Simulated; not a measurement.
# CdPd (P4/mmm): scan of the energy under strain in Python

A script is to give a scan of the energy under strain; the system is CdPd (P4/mmm).

All numbers are computed with an electronic-structure code, driven from Python. Level of theory: DFT LDA, plane waves, PAW.

## Step 1: Starting point

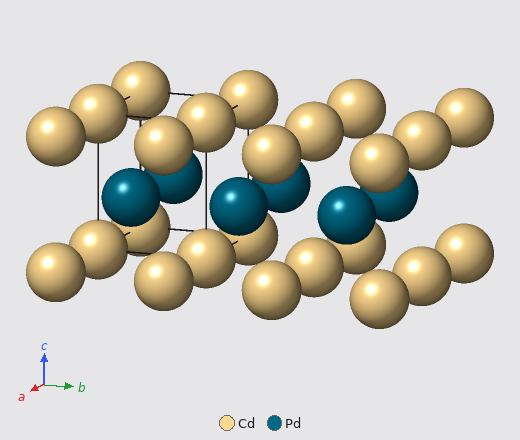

The structure that the script starts from, seen slightly off an axis (cadmium orange, palladium blue). 2×3×1 cells are drawn. Atoms on cell faces are repeated.

The script holds or builds the structure itself.

## Step 2: The code

Contents of run_strain.py:

```python
"""A shear strain scan of CdPd."""

import dft as az
import matplotlib.pyplot as plt
import numpy as np

FUNCTIONAL = "lda"
CUTOFF_EV = 550
WIDTH_EV = 0.05
MESH = (11, 11, 10)

vectors0 = np.array([
    [3.0276, 0.0, 0.0],
    [0.0, 3.0276, 0.0],
    [0.0, 0.0, 3.631],
])
sites = [
    ("Cd", (0.0, 0.0, 0.0)),
    ("Pd", (0.5, 0.5, 0.5)),
]


def crystal_on(cell):
    crystal = az.Crystal(lattice=az.Lattice.of(cell))
    for symbol, position in sites:
        crystal = crystal.atom(symbol, position)
    return crystal

# clamped ions: the fractional positions stay as typed
values = np.linspace(-0.02, 0.02, 7)
energies = []
for d in values:
    strain = np.array([[0, d / 2, 0], [d / 2, 0, 0], [0, 0, 0]])
    cell = vectors0 @ (np.eye(3) + strain)
    setup = (
        crystal_on(cell).calculation()
        .functional(FUNCTIONAL)
        .basis(CUTOFF_EV)
        .occupations(az.OccupationsMethod.FERMI_DIRAC, width=WIDTH_EV)
        .kpoints(*MESH)
    )
    rep = setup.run().report
    energies.append(rep["free_energy_ev"] / len(sites))
    print(f"d = {d:+.4f}  F = {energies[-1]:.5f} eV/atom")
energies = np.array(energies)

for value, e in zip(values, energies):
    print(f"strain {value:7.3f}   E - Emin = {1000 * (e - energies.min()):9.3f} meV/atom")
plt.figure(figsize=(4.5, 3))
plt.plot(values, 1000 * (energies - energies.min()), "o-")
plt.xlabel("strain")
plt.ylabel("meV/atom")
plt.tight_layout()
plt.savefig("strain.png", dpi=100)
curvature = 2 * np.polyfit(values, energies, 3)[1]
volume = abs(np.linalg.det(vectors0)) / len(sites)
print(f"d2E/dd2 over the volume: {curvature / volume * 160.21766:.1f} GPa")
```

## Step 3: The input behind the calls

The package turns the script's settings into the engine's input (first run):

```yaml
crystal:
  lattice:
    - [3.0276, -0.030276, 0.0]
    - [-0.030276, 3.0276, 0.0]
    - [0.0, 0.0, 3.631]
  atoms:
    - { symbol: Cd, position: [0.0, 0.0, 0.0] }
    - { symbol: Pd, position: [0.5, 0.5, 0.5] }
basis:
  ecutwfc: 550.0
kpoints:
  mp_grid:
    grid: [11, 11, 10]
hamiltonian:
  xc: lda
scf:
  occupations:
    method: fermi_dirac
    width: 0.05
```

## Step 4: Launch

Command:

```
> python run_strain.py
```

Standard output:

```text
d = -0.0200  F = -7481.66478 eV/atom
d = -0.0133  F = -7481.66512 eV/atom
d = -0.0067  F = -7481.66531 eV/atom
d = +0.0000  F = -7481.66538 eV/atom
d = +0.0067  F = -7481.66531 eV/atom
d = +0.0133  F = -7481.66512 eV/atom
d = +0.0200  F = -7481.66478 eV/atom
strain  -0.020   E - Emin =     0.593 meV/atom
strain  -0.013   E - Emin =     0.253 meV/atom
strain  -0.007   E - Emin =     0.061 meV/atom
strain   0.000   E - Emin =     0.000 meV/atom
strain   0.007   E - Emin =     0.061 meV/atom
strain   0.013   E - Emin =     0.253 meV/atom
strain   0.020   E - Emin =     0.593 meV/atom
d2E/dd2 over the volume: 28.7 GPa
```

Wall time 53 s (1 thread of Arm Neoverse V1, shared host); peak memory 0.55 GiB.

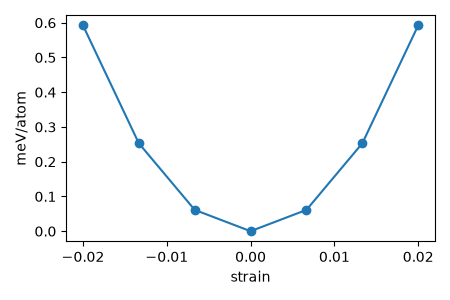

strain.png, as the script drew it.

## Step 5: What changed from run to run

The engine's inputs for some of the other runs:

Run 5, against run 1:

```diff
@@ -3,2 +3,2 @@
-    - [3.0276, -0.030276, 0.0]
-    - [-0.030276, 3.0276, 0.0]
+    - [3.0276, 0.010092000000000002, 0.0]
+    - [0.010092000000000002, 3.0276, 0.0]
```

Run 6, against run 1:

```diff
@@ -3,2 +3,2 @@
-    - [3.0276, -0.030276, 0.0]
-    - [-0.030276, 3.0276, 0.0]
+    - [3.0276, 0.020184, 0.0]
+    - [0.020184, 3.0276, 0.0]
```

Run 7, against run 1:

```diff
@@ -3,2 +3,2 @@
-    - [3.0276, -0.030276, 0.0]
-    - [-0.030276, 3.0276, 0.0]
+    - [3.0276, 0.030276, 0.0]
+    - [0.030276, 3.0276, 0.0]
```

## Step 6: The runs side by side

From the records of these 7 runs:

```csv
run,strain,energy from run 4 (meV/atom),SCF cycles,CPU time (s)
1,-0.020,0.59,7,7.7
2,-0.013,0.25,7,7.7
3,-0.007,0.06,7,7.7
4,0.000,0.00,7,4.5
5,0.007,0.06,7,7.7
6,0.013,0.25,7,7.7
7,0.020,0.59,7,7.7
```

Energies are free energies F = E - TS of the smeared occupations. 

## Step 7: What came out

```
                  quantity          value
curvature under the strain       28.7 GPa
             runs compared              7
           range of energy  0.59 meV/atom
      lowest point, strain          0.000
```

Against the unstrained cell the energy per atom changes by +0.59 meV at one end of the scan and +0.59 meV at the other, and its second derivative over the volume is 28.7 GPa. Reading the output:
- The curvature belongs to this strain pattern and to the cell's stress; it equals a single elastic constant only for simple patterns.
- In a metal a curvature from energy changes of a few meV or less hangs on mesh and smearing, in size and even in sign.
- The ions keep their fractional positions (clamped ions).
